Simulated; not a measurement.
# Be (Im-3m, 1 atom in the cell): phonons up a ladder of methods, part 3 of 3

Wanted: the same phonon run on Be (Im-3m, 1 atom in the cell) at several levels of theory.

DFT PBEsol, scalar-relativistic, plane waves, PAW (the session's first sound run).

So far, highest frequency on the path or at a solved wavevector (cm⁻¹): step 4 (phonons at this level, cutoff 420 eV, level PBEsol, PAW) 678; step 6 (phonons at this level, cutoff 420 eV, level LDA, PAW) 696; step 8 (phonons at this level, cutoff 1197.3 eV, level PBEsol, PseudoDojo NC) 677.

This is not the structure that Be takes at ambient pressure and room temperature (hexagonal, No. 194); it is a model or a phase of other conditions.

### 10. Phonons at this level, cutoff 1197.3 eV, level LDA, NC

Level of this step: DFT LDA, scalar-relativistic, plane waves, norm-conserving pseudopotentials.

Phonons at this level's own cell.

input.yaml reads:

```yaml
crystal:
  lattice:
    - [-1.2315810873, 1.2315810873, 1.2315810873]
    - [1.2315810873, -1.2315810873, 1.2315810873]
    - [1.2315810873, 1.2315810873, -1.2315810873]
  atoms:
    - { symbol: Be, position: [0.0, 0.0, 0.0] }
kpoints:
  mp_grid: { grid: [20, 20, 20] }
hamiltonian:
  xc: lda
  pseudopotentials: { kind: nc }
scf:
  occupations: { method: methfessel_paxton, width: 0.15 }
output:
  eigenvalues: true
phonons:
  method: dfpt
  qmesh: [4, 4, 4]
  temperatures: { t_max: 1000, t_step: 50 }
  qpath:
    path:
      - [[0.0, 0.0, 0.0], [0.5, -0.5, 0.5], [0.0, 0.0, 0.5], [0.0, 0.0, 0.0], [0.25, 0.25, 0.25], [0.5, -0.5, 0.5]]
      - [[0.25, 0.25, 0.25], [0.0, 0.0, 0.5]]
    npoints: 10
```

On the command line:

```bash
$ dft run input.yaml --threads 4 --pin off --max-ram 7168MiB --backend cpu --events-out ev --progress --plain --runs-dir out
```

Numbers of over 12 decimals in the logs are rounded to 6 here.

What it wrote:

```text
[...]
Crystal: 1 atoms, lattice volume = 7.472 Å³
Basis set: ecut = 1197.300995 eV, 683 PW (Γ), exchange–correlation on 50×50×50 points (8 copies of the dense FFT grid, shifted against one another)
Bands: 6, of which v1, the nominal top of the filled ones, is band 2 counted from 1 (1 counted from 0)
Symmetry: 48 space group operations
k-points: 256 of 8000
[...]
E sigma→0 (E₀):  -376.237875 eV
Entropy (-TS):   -0.000306 eV (-0.306 meV/atom)
Fermi energy:    10.023112 eV
[...]
--- Band table (eV; the first three rows and the last of 256) ---
[...]
ASR residual: 1.431e-5 → 0.000e0 eV/Å²; symmetrization residual: 3.388e-21 eV/Å²
  ASR residual per site (eV/Å²): 1.43e-5
  Γ frequencies (cm⁻¹): 0.00 0.00 0.00
--- Phonons (arbitrary-q DFPT): 8 irreducible q on the 4×4×4 mesh ---
[...]
interpolated dispersion: 62 rows × 3 modes
[...]
[key lines of the parts left out:]
SCF converged after 6 iterations
Free energy (F): -376.237952 eV
```

Elapsed: 64 s, on 4 threads of AMD EPYC 9R14 (Zen 4), shared host; peak memory 3.2 GiB.

The highest frequency on the path or at a solved wavevector is 696.0 cm⁻¹, +17.8 cm⁻¹ against the base run, at a volume -3.5 % from the base. Acoustic zeros apart, the lowest mode solved is imaginary, 92.7i cm⁻¹, so the energy falls along it.

### 11. Side by side

Times are for 4 threads of AMD EPYC 9R14 (Zen 4), shared host. Results by setting:

```
no.                  level  highest frequency on the path or at a solved wavevector (cm⁻¹)  volume per atom (Å³)  lowest mode on the q mesh (acoustic modes at Γ apart) (cm⁻¹)  time  memory (GiB)
  1            PBEsol, PAW                                                           678.2                 7.744                                                        -104.4  32 s           1.1
  2               LDA, PAW                                                             696                 7.458                                                        -92.67  31 s           1.0
  3  PBEsol, PseudoDojo NC                                                           677.1                 7.787                                                        -105.8  69 s           3.3
  4                LDA, NC                                                             696                 7.472                                                        -92.74  64 s           3.2
```

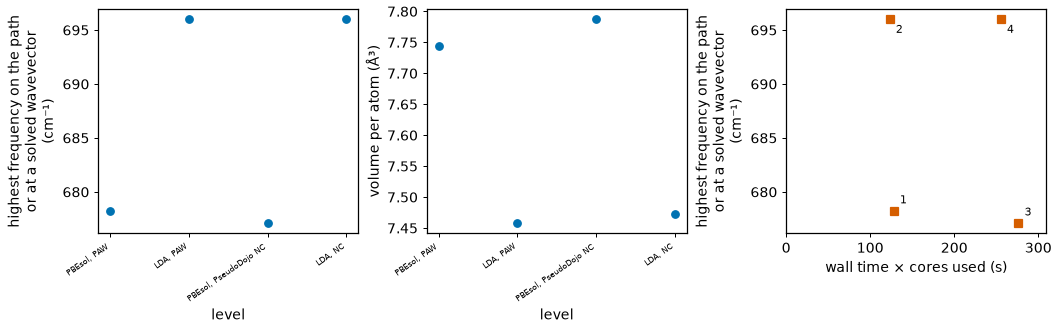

The series as plots; the last panel sets the first result against cost, with the runs numbered as in the table.

The runs together. Table of phonon density of states by wavenumber; read off at these points; values in 1/cm⁻¹/cell:

```
wavenumber (cm⁻¹)  PBEsol, PAW  LDA, PAW  PBEsol, PseudoDojo NC  LDA, NC
           -100.0       7.5e-5         -                 9.5e-5        -
              0.0       1.8e-4    1.3e-4                 1.8e-4   1.3e-4
            100.0      0.00128   0.00104                 0.0013  0.00104
            200.0      0.00266   0.00258                0.00266  0.00258
            300.0      0.00319   0.00313                0.00319  0.00313
            400.0      0.00369   0.00356                0.00369  0.00356
            500.0      0.00529   0.00496                0.00532  0.00496
            600.0      0.00932   0.00803                0.00932  0.00804
            665.0       0.0237    0.0124                 0.0228   0.0124
```

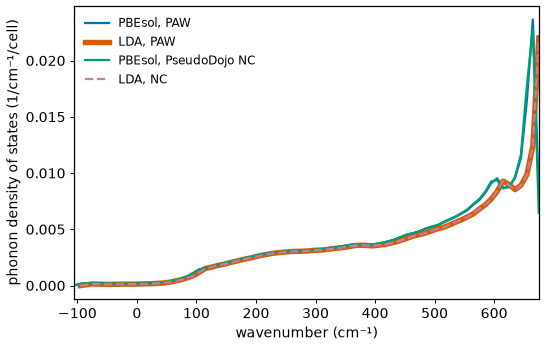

Phonon density of states, plotted against wavenumber.

### 12. The ladder

All rungs together, with their cost.

Cost is the CPU time of the rung's last relaxation and its phonon run. Ladder, by row:

```
                level  volume (Å³/atom)  gap on mesh (eV)  highest optical mode at Γ (cm⁻¹)  lowest solved mode, acoustic zeros apart (cm⁻¹)  highest frequency (cm⁻¹)  zero-point energy (eV/cell)  mean ε∞  core-minutes
          PBEsol, PAW             7.744                 0                                 –                                           -104.4                     678.2                            –        –           1.4
             LDA, PAW             7.458                 0                                 –                                            -92.7                       696                            –        –           1.4
PBEsol, PseudoDojo NC             7.787                 0                                 –                                           -105.8                     677.1                            –        –           3.2
              LDA, NC             7.472                 0                                 –                                            -92.7                       696                            –        –             3
```

### 13. Summary of results

| Property | Result |
| --- | --- |
| highest frequency on the path or at a solved wavevector, PBEsol, PAW | 678 cm⁻¹ |
| highest frequency on the path or at a solved wavevector, LDA, PAW | 696 cm⁻¹ |
| highest frequency on the path or at a solved wavevector, PBEsol, PseudoDojo NC | 677 cm⁻¹ |
| highest frequency on the path or at a solved wavevector, LDA, NC | 696 cm⁻¹ |

**Reading.** Across the rungs the highest frequency on the path or at a solved wavevector spans 677 cm⁻¹ (PBEsol, PseudoDojo NC) to 696 cm⁻¹ (LDA, PAW), a spread of 2.8 % of the base value, while the cell spans 7.46 (LDA, PAW) to 7.79 Å³/atom (PBEsol, PseudoDojo NC). The structure has imaginary modes at every level. The phonon runs cost from 79 s (LDA, PAW) to 3 min (PBEsol, PseudoDojo NC) of CPU time. With no gap, or one that is small against the smearing, the frequencies hang on the k mesh and the smearing, most of all near Kohn anomalies. A phonon run warned that its eigensolver left some bands unconverged in a pass. These are harmonic frequencies at zero temperature: anharmonic shifts, linewidths and thermal expansion are left out.

[Logs are printed without paths, hosts, clocks, repeated set-up lines and the standing remarks that a program may print on its own settings, such as how far it seeks lower states.]

[Hosts, paths, dates, database ids (printed as entryN), source tags and the programs' standing remarks are cut or masked in the printed files.]
